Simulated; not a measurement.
# Atoms in Ag₃Au

Ag₃Au in the cubic space group Pm3̄m, a = 4.145 Å. This is the relaxed structure, by PBE.

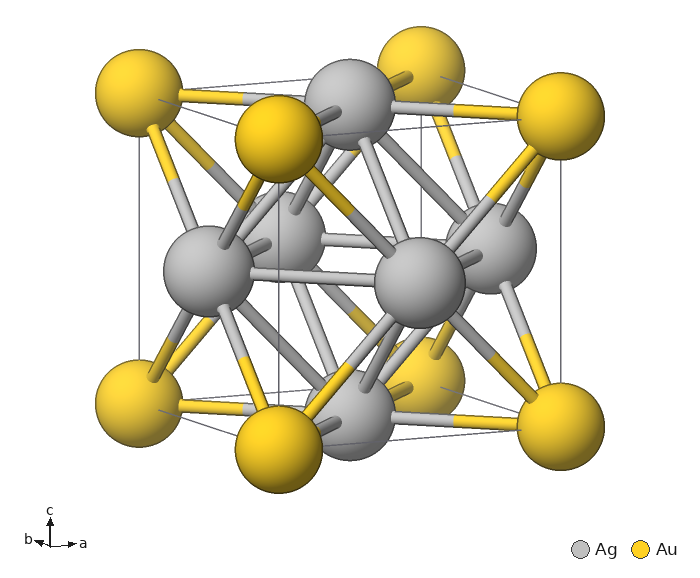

The frame is the conventional cell.

Around each Ag lie eight Ag and four Au, at the corners of a regular cuboctahedron, 2.93 Å away. Around each Au lie twelve Ag, at the corners of a regular cuboctahedron, 2.93 Å away.

The conventional cell holds 1 formula unit in 71.2 Å³, which makes a density of 12.13 g/cm³. The run says nothing on whether this crystal structure is the stable one.

The run (cell relaxation, PBE, Ag3Au, 4 atoms, k-mesh 9×9×9, cutoff 420 eV) took 6.4 s on 1 thread of AMD EPYC 9R45 (Zen 5), shared host.
